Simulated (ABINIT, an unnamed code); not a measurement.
# CsH (Fm-3m): third-order response, part 2 of 2

Wanted: vibrational spectra of CsH (Fm-3m) from linear and non-linear response.

ABINIT 10.8.3; DFT LDA, scalar-relativistic, plane waves, PseudoDojo norm-conserving pseudopotentials.

So far. Step 2 (Relaxing the cell and atoms): The volume changes by -0.3 % from the cell with which this run began. Step 5 (Linear response at Γ): The acoustic modes at Γ come out as far as 0.1 cm⁻¹ from zero, where they should vanish, a small numerical error; the Born charges miss their sum rule by 0.021 e, which is fair. The relaxed cell has a = 6.095 Å (conventional setting).

The database entry behind the starting cell differs from later determinations by our own check (0.1 to 0.3 % short, probably kX units), so it need not match the best structure at ambient conditions.

### Step 6. Zone-centre analysis

anaddb reads the merged derivatives, imposes the acoustic sum rule and charge neutrality, and adds the LO-TO term along chosen directions.

Contents of anaddb.abi:

```
ddb_filepath "gamma_DDB"
output_file "anaddb.abo"
outdata_prefix "anaddb"
asr 1
chneut 1
enunit 2
eivec 1
nph1l 1
qph1l 0.0 0.0 0.0 1.0
dieflag 1
nph2l 3
qph2l 
    1.0 0.0 0.0 0.0
    0.0 0.0 1.0 0.0
    1.0 1.0 1.0 0.0
nlflag 1
ramansr 1
alphon 1
prtmbm 1
```

Contents of mrgddb.in:

```
gamma_DDB
merged
3
dfpt_gammao_DS2_DDB
dfpt_gammao_DS3_DDB
gso_DDB
```

Started as:

```bash
$ mrgddb < mrgddb.in > mrgddb.log
$ OMP_NUM_THREADS=1 anaddb anaddb.abi > anaddb.log
```

anaddb.abo, the main output file:

```text
[banners, grids, parts of the stress and lines that vanish by symmetry left out]
-outvars_anaddb: echo values of input variables ----------------------

 Flags :
[...]
Dielectric Tensor and Effective Charges
[...]
Effective charge tensors after
[...]
1          1       -0.000000000       -0.000000000       -0.000000000
[...]
1          2       -0.000000000       -0.000000000       -0.000000000
[...]
1          3       -0.000000000       -0.000000000       -0.000000000
[...]
2          1       -0.000000000       -0.000000000       -0.000000000
[...]
2          2       -0.000000000       -0.000000000       -0.000000000
[...]
2          3       -0.000000000       -0.000000000       -0.000000000
[...]
Phonon wavevector (reduced coordinates) :  0.00000  0.00000  0.00000
 Phonon energies in Hartree :
[...]
Phonon energies in meV     :
-  0.000000E+00  0.000000E+00  0.000000E+00  5.630400E+01  5.630400E+01
-  5.630400E+01
 Phonon frequencies in cm-1    :
-  0.000000E+00  0.000000E+00  0.000000E+00  4.541224E+02  4.541224E+02
-  4.541224E+02
 Phonon frequencies in Thz     :
-  0.000000E+00  0.000000E+00  0.000000E+00  1.361425E+01  1.361425E+01
-  1.361425E+01
 Phonon energies in Kelvin  :
-  0.000000E+00  0.000000E+00  0.000000E+00  6.533808E+02  6.533808E+02
-  6.533808E+02
[...]
-  1  0.00000000E+00  0.00000000E+00  2.02398818E-03
-     0.00000000E+00  0.00000000E+00  0.00000000E+00
-  2  0.00000000E+00  0.00000000E+00  2.02399257E-03
-     0.00000000E+00  0.00000000E+00  0.00000000E+00
[...]
-  1  0.00000000E+00  2.02398818E-03  0.00000000E+00
-     0.00000000E+00  0.00000000E+00  0.00000000E+00
-  2  0.00000000E+00  2.02399257E-03  0.00000000E+00
-     0.00000000E+00  0.00000000E+00  0.00000000E+00
[...]
-  1  2.02398818E-03  0.00000000E+00  0.00000000E+00
-     0.00000000E+00  0.00000000E+00  0.00000000E+00
-  2  2.02399257E-03  0.00000000E+00  0.00000000E+00
-     0.00000000E+00  0.00000000E+00  0.00000000E+00
[...]
-  1  0.00000000E+00  0.00000000E+00  1.76260457E-04
-     0.00000000E+00  0.00000000E+00  0.00000000E+00
-  2 -5.76554082E-07  6.51551495E-07 -2.32413844E-02
-     0.00000000E+00  0.00000000E+00  0.00000000E+00
[...]
-  1  0.00000000E+00 -1.76260454E-04  0.00000000E+00
-     0.00000000E+00  0.00000000E+00  0.00000000E+00
-  2 -4.05979020E-06  2.32413841E-02  6.51652198E-07
-     0.00000000E+00  0.00000000E+00  0.00000000E+00
[...]
-  1  1.76260454E-04  0.00000000E+00  0.00000000E+00
-     0.00000000E+00  0.00000000E+00  0.00000000E+00
-  2 -2.32413841E-02 -4.05980636E-06  5.76440260E-07
-     0.00000000E+00  0.00000000E+00  0.00000000E+00
[...]
-     1         -0.000000    -0.000000    -0.000002     0.000002
-     2         -0.000000    -0.000002     0.000000     0.000002
-     3         -0.000002    -0.000000    -0.000000     0.000002
-     4         -0.000000     0.000000     1.146309     1.146309
-     5          0.000000    -1.146309     0.000000     1.146309
-     6          1.146309     0.000000    -0.000000     1.146309
[...]
-   1     Real    0.0000E+00  0.0000E+00  0.0000E+00  0.0000E+00  0.0000E+00  0.0000E+00  0.0000E+00
[...]
-   2     Real    0.0000E+00  0.0000E+00  0.0000E+00  0.0000E+00  0.0000E+00  0.0000E+00  0.0000E+00
[...]
-   3     Real    0.0000E+00  0.0000E+00  0.0000E+00  0.0000E+00  0.0000E+00  0.0000E+00  0.0000E+00
[...]
-   4     Real    0.0000E+00  0.0000E+00  7.0983E-04  0.0000E+00  0.0000E+00  0.0000E+00  7.0983E-04
[...]
-   5     Real    0.0000E+00  7.0983E-04  0.0000E+00  0.0000E+00  0.0000E+00  0.0000E+00  7.0983E-04
[...]
-   6     Real    7.0983E-04  0.0000E+00  0.0000E+00  0.0000E+00  0.0000E+00  0.0000E+00  7.0983E-04
[...]
-         0.000000000       0.000000000       0.000000000
-         0.000000000       0.000000000       0.000000000
[...]
Phonon at Gamma, with non-analyticity in the
[...]
Phonon energies in Hartree :
[...]
Phonon energies in meV     :
-  0.000000E+00  0.000000E+00  0.000000E+00  5.630400E+01  5.630400E+01
-  9.012745E+01
 Phonon frequencies in cm-1    :
-  0.000000E+00  0.000000E+00  0.000000E+00  4.541224E+02  4.541224E+02
-  7.269269E+02
 Phonon frequencies in Thz     :
-  0.000000E+00  0.000000E+00  0.000000E+00  1.361425E+01  1.361425E+01
-  2.179272E+01
 Phonon energies in Kelvin  :
-  0.000000E+00  0.000000E+00  0.000000E+00  6.533808E+02  6.533808E+02
-  1.045886E+03
[...]
-  1  0.00000000E+00  0.00000000E+00  2.02398818E-03
[...]
-  2  0.00000000E+00  0.00000000E+00  2.02399257E-03
[...]
Phonon at Gamma, with non-analyticity in the
[...]
Phonon energies in Hartree :
[...]
Phonon energies in meV     :
-  0.000000E+00  0.000000E+00  0.000000E+00  5.630400E+01  5.630400E+01
-  9.012745E+01
 Phonon frequencies in cm-1    :
-  0.000000E+00  0.000000E+00  0.000000E+00  4.541224E+02  4.541224E+02
-  7.269269E+02
 Phonon frequencies in Thz     :
-  0.000000E+00  0.000000E+00  0.000000E+00  1.361425E+01  1.361425E+01
-  2.179272E+01
 Phonon energies in Kelvin  :
-  0.000000E+00  0.000000E+00  0.000000E+00  6.533808E+02  6.533808E+02
-  1.045886E+03
[...]
Phonon at Gamma, with non-analyticity in the
[...]
Phonon energies in Hartree :
[...]
Phonon energies in meV     :
-  0.000000E+00  0.000000E+00  0.000000E+00  5.630400E+01  5.630400E+01
-  9.012745E+01
 Phonon frequencies in cm-1    :
-  0.000000E+00  0.000000E+00  0.000000E+00  4.541224E+02  4.541224E+02
-  7.269269E+02
 Phonon frequencies in Thz     :
-  0.000000E+00  0.000000E+00  0.000000E+00  1.361425E+01  1.361425E+01
-  2.179272E+01
 Phonon energies in Kelvin  :
-  0.000000E+00  0.000000E+00  0.000000E+00  6.533808E+02  6.533808E+02
-  1.045886E+03
[...]
-  1  1.14747128E-05 -2.02367472E-03 -3.37215267E-05
[...]
-  2  1.14756397E-05 -2.02367821E-03 -3.37206979E-05
[...]
-  1  2.02393856E-03  1.13344066E-05  8.51057131E-06
[...]
-  2  2.02394205E-03  1.13335301E-05  8.50968872E-06
[...]
-  1  2.99744655E-05  1.06914461E-04 -1.36888926E-04
[...]
-  2 -3.95237870E-03 -1.40975471E-02  1.80499258E-02
[...]
-  1  1.40759951E-04 -9.63386243E-05 -4.44213271E-05
[...]
-  2 -1.85603521E-02  1.27030364E-02  5.85731569E-03
[...]
-         0.000000000       0.000000000       0.000000000
-         0.000000000       0.000000000       0.000000000
[...]
-         0.000000000       0.000000000       0.000000000
-         0.000000000       0.000000000       0.000000000
-         0.000000000       0.000000000       0.000000000
[...]
-         0.000000000       0.000000000       0.000000000
-         0.000000000       0.000000000       0.000000000
-         0.000000000       0.000000000       0.000000000
[...]
Direction                     Dielectric constant
[...]
0.00000   0.00000   1.00000      8.94571764
   1.00000   1.00000   1.00000      8.94571764
-
```

Read from the output:

```yaml
mean_static_dielectric_constant: 8.946
highest_mode_moved_by_the_lo_to_term: 726.9 cm⁻¹
```

No LO-TO term; unit eigenvectors of the mass-weighted matrix, from anaddb's displacements. Modes at Γ, with each element's share of the kinetic energy:

```
mode  frequency (cm⁻¹)  symmetry  Cs %  H %
   1               0.0  acoustic    99    1
   2               0.0  acoustic    99    1
   3               0.0  acoustic    99    1
   4             454.1       T1u     1   99
   5             454.1       T1u     1   99
   6             454.1       T1u     1   99
```

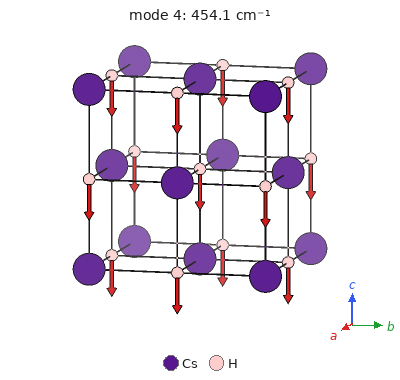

Displacement patterns of mode 4 at Γ; arrows are exaggerated. Some periodic images of atoms are drawn too.

Trace of the oscillator strength, degenerate modes summed. Infrared lines, with heights relative to the strongest:

```
position (cm⁻¹)  lines merged  IR intensity, relative
            454             3                     100
```

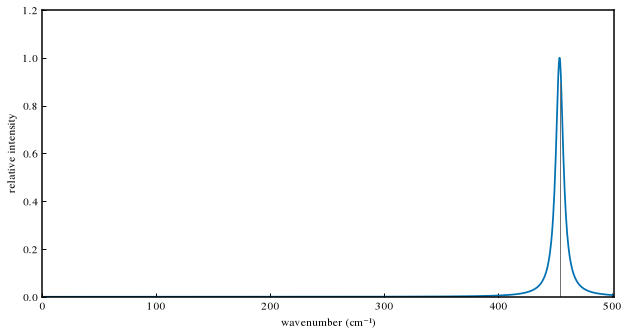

The infrared spectrum, broadened with Lorentzians of width 8 cm⁻¹; bars mark the lines.

Static dielectric tensor (ions relaxed, fixed cell):

```
8.95 0.00 0.00
0.00 8.95 0.00
0.00 0.00 8.95
```

The rule moves no optical mode by more than 0.1 cm⁻¹.

### Step 7. Sum rules set otherwise (asr 0)

Without the rule the raw error of the acoustic modes shows.

anaddb.abi, as its differences from that of step 6:

```diff
@@ -3,4 +3,4 @@
 outdata_prefix "anaddb"
-asr 1
-chneut 1
+asr 0
+chneut 0
 enunit 2
```

mrgddb.in is that of step 6.

anaddb.abo, the main output file:

```text
[banners, grids, parts of the stress and lines that vanish by symmetry left out]
-outvars_anaddb: echo values of input variables ----------------------

 Flags :
[...]
Dielectric Tensor and Effective Charges
[...]
Effective charge tensors after
[...]
1          1       -0.000000000       -0.000000000       -0.000000000
[...]
1          2       -0.000000000       -0.000000000       -0.000000000
[...]
1          3       -0.000000000       -0.000000000       -0.000000000
[...]
2          1       -0.000000000       -0.000000000       -0.000000000
[...]
2          2       -0.000000000       -0.000000000       -0.000000000
[...]
2          3       -0.000000000       -0.000000000       -0.000000000
[...]
Phonon wavevector (reduced coordinates) :  0.00000  0.00000  0.00000
 Phonon energies in Hartree :
[...]
Phonon energies in meV     :
-  9.861201E-03  9.861269E-03  9.861475E-03  5.630405E+01  5.630405E+01
-  5.630405E+01
 Phonon frequencies in cm-1    :
-  7.953595E-02  7.953650E-02  7.953816E-02  4.541228E+02  4.541228E+02
-  4.541228E+02
 Phonon frequencies in Thz     :
-  2.384428E-03  2.384444E-03  2.384494E-03  1.361426E+01  1.361426E+01
-  1.361426E+01
 Phonon energies in Kelvin  :
-  1.144345E-01  1.144353E-01  1.144377E-01  6.533814E+02  6.533814E+02
-  6.533814E+02
[...]
-  1  0.00000000E+00  0.00000000E+00  2.02398821E-03
-     0.00000000E+00  0.00000000E+00  0.00000000E+00
-  2  0.00000000E+00  0.00000000E+00  2.02398883E-03
-     0.00000000E+00  0.00000000E+00  0.00000000E+00
[...]
-  1  0.00000000E+00 -2.02398821E-03  0.00000000E+00
-     0.00000000E+00  0.00000000E+00  0.00000000E+00
-  2  0.00000000E+00 -2.02398883E-03  0.00000000E+00
-     0.00000000E+00  0.00000000E+00  0.00000000E+00
[...]
-  1  2.02398821E-03  0.00000000E+00  0.00000000E+00
-     0.00000000E+00  0.00000000E+00  0.00000000E+00
-  2  2.02398883E-03  0.00000000E+00  0.00000000E+00
-     0.00000000E+00  0.00000000E+00  0.00000000E+00
[...]
-  1  0.00000000E+00  0.00000000E+00 -1.76260122E-04
-     0.00000000E+00  0.00000000E+00  0.00000000E+00
-  2 -1.42585196E-06  7.64954156E-06  2.32413835E-02
-     0.00000000E+00  0.00000000E+00  0.00000000E+00
[...]
-  1  0.00000000E+00  1.76260120E-04  0.00000000E+00
-     0.00000000E+00  0.00000000E+00  0.00000000E+00
-  2 -3.60678925E-06 -2.32413832E-02  7.64932021E-06
-     0.00000000E+00  0.00000000E+00  0.00000000E+00
[...]
-  1  1.76260129E-04  0.00000000E+00  0.00000000E+00
-     0.00000000E+00  0.00000000E+00  0.00000000E+00
-  2 -2.32413844E-02  3.60631977E-06 -1.42703899E-06
-     0.00000000E+00  0.00000000E+00  0.00000000E+00
[...]
-     1         -0.000000     0.000000     0.014925     0.014925
-     2          0.000000    -0.014925     0.000000     0.014925
-     3          0.014925    -0.000000    -0.000000     0.014925
-     4          0.000000     0.000000    -1.135836     1.135836
-     5         -0.000000     1.135836     0.000000     1.135836
-     6          1.135836     0.000000    -0.000000     1.135836
[...]
-   1     Real    0.0000E+00  0.0000E+00  1.8250E-09  0.0000E+00  0.0000E+00  0.0000E+00  1.8250E-09
[...]
-   2     Real    0.0000E+00  1.8250E-09  0.0000E+00  0.0000E+00  0.0000E+00  0.0000E+00  1.8250E-09
[...]
-   3     Real    1.8250E-09  0.0000E+00  0.0000E+00  0.0000E+00  0.0000E+00  0.0000E+00  1.8250E-09
[...]
-   4     Real    0.0000E+00  0.0000E+00  6.9692E-04  0.0000E+00  0.0000E+00  0.0000E+00  6.9692E-04
[...]
-   5     Real    0.0000E+00  6.9692E-04  0.0000E+00  0.0000E+00  0.0000E+00  0.0000E+00  6.9692E-04
[...]
-   6     Real    6.9692E-04  0.0000E+00  0.0000E+00  0.0000E+00  0.0000E+00  0.0000E+00  6.9692E-04
[...]
-         0.000000000       0.000000000       0.000000000
-         0.000000000       0.000000000       0.000000000
[...]
Phonon at Gamma, with non-analyticity in the
[...]
Phonon energies in Hartree :
[...]
Phonon energies in meV     :
-  9.861201E-03  9.861269E-03  7.157173E-02  5.630405E+01  5.630405E+01
-  8.962635E+01
 Phonon frequencies in cm-1    :
-  7.953595E-02  7.953650E-02  5.772649E-01  4.541228E+02  4.541228E+02
-  7.228853E+02
 Phonon frequencies in Thz     :
-  2.384428E-03  2.384444E-03  1.730597E-02  1.361426E+01  1.361426E+01
-  2.167155E+01
 Phonon energies in Kelvin  :
-  1.144345E-01  1.144353E-01  8.305554E-01  6.533814E+02  6.533814E+02
-  1.040071E+03
[...]
-  1  0.00000000E+00  0.00000000E+00 -2.02398821E-03
[...]
-  2  0.00000000E+00  0.00000000E+00 -2.02398883E-03
[...]
Phonon at Gamma, with non-analyticity in the
[...]
Phonon energies in Hartree :
[...]
Phonon energies in meV     :
-  9.861269E-03  9.861475E-03  7.157169E-02  5.630405E+01  5.630405E+01
-  8.962635E+01
 Phonon frequencies in cm-1    :
-  7.953650E-02  7.953816E-02  5.772646E-01  4.541228E+02  4.541228E+02
-  7.228853E+02
 Phonon frequencies in Thz     :
-  2.384444E-03  2.384494E-03  1.730596E-02  1.361426E+01  1.361426E+01
-  2.167155E+01
 Phonon energies in Kelvin  :
-  1.144353E-01  1.144377E-01  8.305550E-01  6.533814E+02  6.533814E+02
-  1.040071E+03
[...]
Phonon at Gamma, with non-analyticity in the
[...]
Phonon energies in Hartree :
[...]
Phonon energies in meV     :
-  9.861233E-03  9.861398E-03  7.157171E-02  5.630405E+01  5.630405E+01
-  8.962635E+01
 Phonon frequencies in cm-1    :
-  7.953620E-02  7.953754E-02  5.772647E-01  4.541228E+02  4.541228E+02
-  7.228853E+02
 Phonon frequencies in Thz     :
-  2.384435E-03  2.384475E-03  1.730596E-02  1.361426E+01  1.361426E+01
-  2.167155E+01
 Phonon energies in Kelvin  :
-  1.144349E-01  1.144368E-01  8.305552E-01  6.533814E+02  6.533814E+02
-  1.040071E+03
[...]
-  1  1.99968085E-04  1.32067526E-03 -1.52064391E-03
[...]
-  2  1.99968145E-04  1.32067566E-03 -1.52064438E-03
[...]
-  1  1.64043589E-03 -9.93396300E-04 -6.47041086E-04
[...]
-  2  1.64043639E-03 -9.93396613E-04 -6.47041292E-04
[...]
-  1  2.99864017E-05  1.06906056E-04 -1.36892458E-04
[...]
-  2 -3.95395993E-03 -1.40964650E-02  1.80504249E-02
[...]
-  1  1.40757137E-04 -9.63475543E-05 -4.44095831E-05
[...]
-  2 -1.85600156E-02  1.27042375E-02  5.85577804E-03
[...]
-         0.000000000       0.000000000       0.000000000
-         0.000000000       0.000000000       0.000000000
[...]
-         0.000000000       0.000000000       0.000000000
-         0.000000000       0.000000000       0.000000000
-         0.000000000       0.000000000       0.000000000
[...]
-         0.000000000       0.000000000       0.000000000
-         0.000000000       0.000000000       0.000000000
-         0.000000000       0.000000000       0.000000000
[...]
Direction                     Dielectric constant
[...]
0.00000   0.00000   1.00000      8.84650302
   1.00000   1.00000   1.00000      8.84650302
-
```

Numbers from this step:

| Quantity | Value |
| --- | --- |
| mean static dielectric constant | 8.847 |

Zone-centre frequencies as printed; negative means imaginary. Modes:

```
mode  frequency (cm⁻¹)
   1              0.08
   2              0.08
   3              0.08
   4             454.1
   5             454.1
   6             454.1
```

### Step 8. Summary of results

```yaml
space_group_after_relaxation: Fm-3m
volume_per_atom: 28.3 Å³
highest_optical_zone_centre_mode_no_lo_to_term: 454.1 cm⁻¹
highest_mode_moved_by_the_lo_to_term: 726.9 cm⁻¹
mean_high_frequency_dielectric_constant: 3.49
largest_born_charge_in_size_third_of_the_trace: 1.15 e
mean_static_dielectric_constant: 8.95
imaginary_optical_modes_at_the_zone_centre_no_q_mesh_in_this_session: none
```

What this shows: No mode is Raman active in this structure; the strongest infrared line lies at 454 cm⁻¹. At the LDA level the optical modes of CsH (Fm-3m) at the zone centre (no LO-TO term) lie at 454 cm⁻¹. Along the directions run, the highest mode that the macroscopic field moves lies at 727 cm⁻¹. Lattice motion raises the mean dielectric constant from 3.491 to 8.946. The Lyddane-Sachs-Teller relation holds: (ωLO/ωTO)² is 2.56 and ε₀/ε∞ is 2.56. These are harmonic frequencies at zero temperature: anharmonic shifts and linewidths and thermal expansion are left out. Spin-orbit coupling is left out, which can matter for the heavy elements here.

[Host names and launcher messages were left out of these logs when they were recorded.]

[Logs are printed without paths, hosts, clocks, repeated set-up lines and the standing remarks that a program may print on its own settings, such as how far it seeks lower states.]

[Hosts, paths, dates, database ids (printed as entryN), source tags and the programs' standing remarks are cut or masked in the printed files.]
